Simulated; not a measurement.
System: Sr₂ZnSb₂.

Space group P-6m2; the calculation finds a residual pressure of about −2 GPa at this fixed cell. No gap opens at this level; semilocal functionals can close small gaps. The cell comes from a database of computed structures, not from a measurement.

```
CELL_PARAMETERS angstrom
4.69533 0.00000 0.00000
-2.34767 4.06628 0.00000
0.00000 0.00000 8.79142
ATOMIC_POSITIONS crystal
Sr 0.33333 0.66667 0.71230
Sr 0.33333 0.66667 0.28770
Zn 0.66667 0.33333 0.00000
Sb 0.66667 0.33333 0.50000
Sb 0.00000 0.00000 0.00000
```

Theory: DFT PBEsol, scalar-relativistic, plane waves, PAW.

How does the converged density differ from a superposition of free atoms?

Answer. Sb–Zn (2.71 Å): Δρ is +0.06 e/Å³ at the midpoint.
Sb–Sr (3.29 Å): Δρ is +0.03 e/Å³ at the midpoint.
Over the whole cell, outside the masked cores, the largest gain, 0.06 e/Å³, lies 1.3 Å from an antimony nucleus and 1.5 Å from a zinc one, and the largest loss lies at the edge of the masked core of Zn.
In all about 0.21 e an atom is rearranged against the free atoms.
Bader charges: Sr +1.32, Zn +0.02 and Sb −1.67 to −0.98 e.

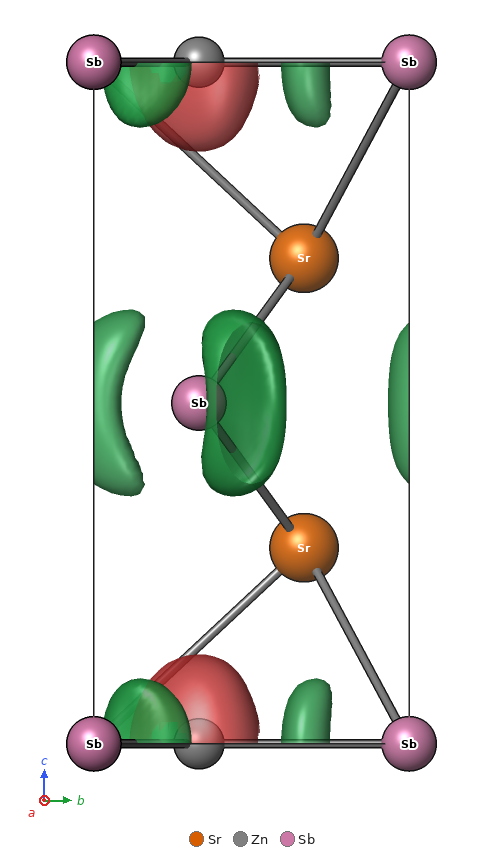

Computed deformation density: green surfaces at +0.03 and red ones at −0.03 e/Å³, in the conventional cell seen along the a axis (the regions close to the nuclei are left out).

Cores are masked to 1.0 Å (Sr), 0.8 Å (Zn) and 0.9 Å (Sb).

In a PAW calculation such maps are meaningful between the atoms, not at the nuclei.

Timing: the run behind this (5 atoms in its input) took 47 s of wall time on 2 threads of Intel Xeon at 2.7 GHz, with a peak memory of 0.54 GiB. The command was `dft run input.yaml --threads 2 --pin off --max-ram 4096MiB --backend cpu --events-out ev --progress --plain --runs-dir out`. The host was shared, so the time is rough. The program was a development build.
